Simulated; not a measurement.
EuAgBi (amorphous cell)

Input file:

```
crystal:
  lattice:
    - [8.2267390418, 0.0, 0.0]
    - [0.0, 8.2267390418, 0.0]
    - [0.0, 0.0, 8.2267390418]
  atoms:
    - { symbol: Ag, position: [0.8781185068, 0.8482450174, 0.7366067677] }
    - { symbol: Ag, position: [0.3213302032, -0.2643224024, 0.0628428038] }
    - { symbol: Ag, position: [0.2164886212, 0.8544825309, 0.7600176351] }
    - { symbol: Ag, position: [0.2828380132, 0.4962508405, 0.3384806357] }
    - { symbol: Ag, position: [0.7181517984, 1.0560331977, 0.4797208077] }
    - { symbol: Ag, position: [0.7568935975, 0.3016317658, 0.8348240508] }
    - { symbol: Bi, position: [0.9045525874, 0.0099820437, 0.0558604185] }
    - { symbol: Bi, position: [0.7198401492, 0.4941691065, 0.396430197] }
    - { symbol: Bi, position: [0.5714944782, 0.9576936621, 0.853734511] }
    - { symbol: Bi, position: [0.2509008822, 0.3844307671, 0.9491475017] }
    - { symbol: Bi, position: [1.030726466, 0.2335629251, 0.3532383078] }
    - { symbol: Bi, position: [0.4229651331, 0.8311116852, 0.4043361108] }
    - { symbol: Eu, position: [0.5284926843, 0.5978568349, 0.7230685582], spin: 7.46 }
    - { symbol: Eu, position: [0.3736536837, 0.198877642, 0.5977885011], spin: 7.54 }
    - { symbol: Eu, position: [0.0264246522, 0.8372567586, 0.3907143636], spin: 7.51 }
    - { symbol: Eu, position: [0.9196017176, 0.5733887339, 0.0586815267], spin: 7.52 }
    - { symbol: Eu, position: [0.0365631339, 0.5135113388, 0.6555582577], spin: 7.49 }
    - { symbol: Eu, position: [0.5431337499, 0.2101218774, 0.1542055722], spin: 7.51 }
basis:
  ecutwfc: 420
kpoints:
  mp_grid: { grid: [2, 2, 2] }
hamiltonian:
  xc: pbe
scf:
  occupations: { method: gaussian, width: 0.05 }
  lower_state_search: "off"
  n_extra_bands: 126
output:
  forces: true
  stress: true
  eigenvalues: true
  populations: true
  dos: { projected: true, de: 0.05 }
  bader: true
  write_density: true
  write_potential: true
  elf: true
  volumetric_format: npy
magnetization:
  spin_polarized: true
checkpoint:
  read: start.run
  write: ck
  compress: false
  write_wavefunctions: false
  write_every: 100000
```

Command:

```sh
dft run input.yaml --threads 8 --pin off --max-ram 14336MiB --backend cpu --events-out ev --progress --plain --runs-dir out
```

Not relaxed (largest force 0.6 eV/Å); no Hubbard U on the f states and no spin–orbit coupling; spin-polarised.

Computed with DFT PBE, scalar-relativistic, plane waves, PAW.

The density is the valence pseudo-density of a PAW calculation; it isn't the true density close to the nuclei.

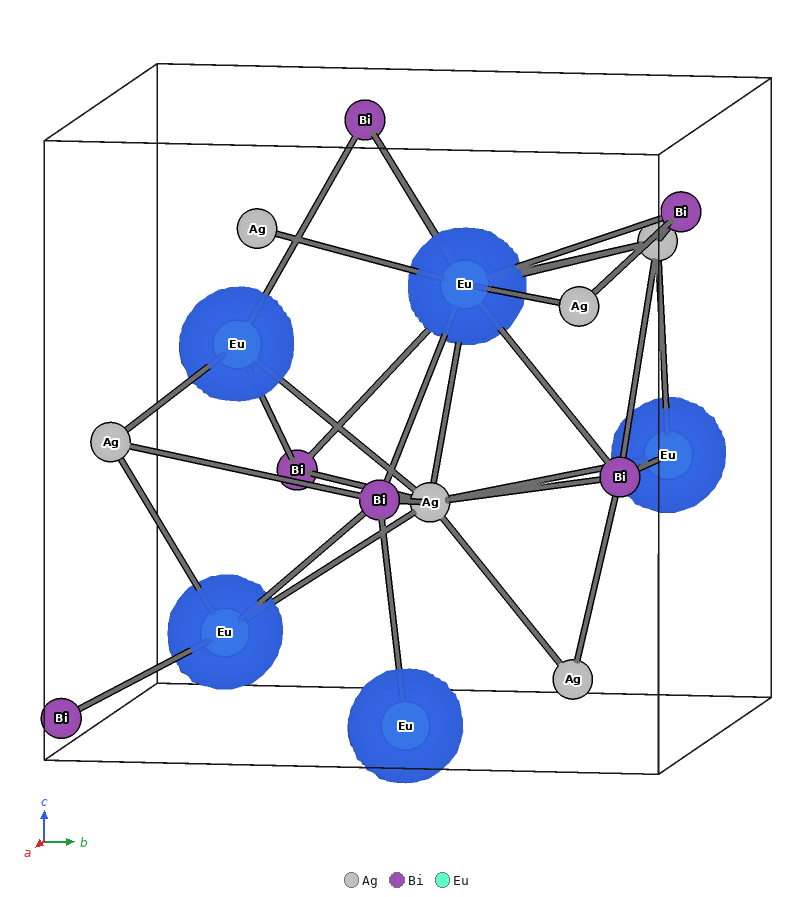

Figure 1. Isosurface of the magnetisation density (up minus down) at +0.6 e/Å³ (blue), seen slightly off an axis. Sticks mark near contacts.

### Which atoms carry the moments, and with what signs?

The spin density sits on Eu: +6.8 μB (×6) in one cell of 18 atoms, with smaller moments on other sites: Bi (up to −0.07 μB): parallel moments (a ferromagnetic arrangement) in this solution. The cell of the calculation (18 atoms) carries 41.8 μB of net spin moment.

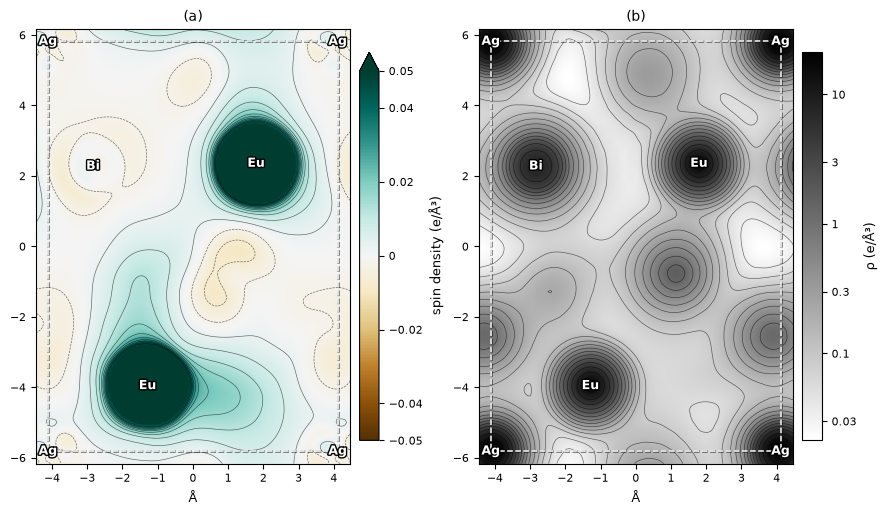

Figure 2. (a) magnetisation density (up minus down); (b) valence electron density on the (101) plane of the calculation cell.

### What do the fields say about this system?

- Atoms in the plane: Ag, Bi and Eu.
- Atoms just off the plane (Bi, 0.8 Å away) can leave unmarked features too.
- Between the atoms the lowest density in this plane is 0.02 e/Å³.

### Does the calculation give a band gap?

It is metallic or semimetallic at this level of theory: no gap opens.

### How much charge does the calculation move between the atoms?

Electrons move from Eu towards Ag and Bi. Bader charges: Ag −0.75 to −0.29, Bi −1.04 to −0.38 and Eu +1.10 to +1.24 e.

Cost: the PBE single point behind this (18 atoms in its input) took 1.9 min (wall time) on 8 threads of Arm Neoverse V1, with a peak memory of 5.3 GiB. The host was shared, and the program was a development build.
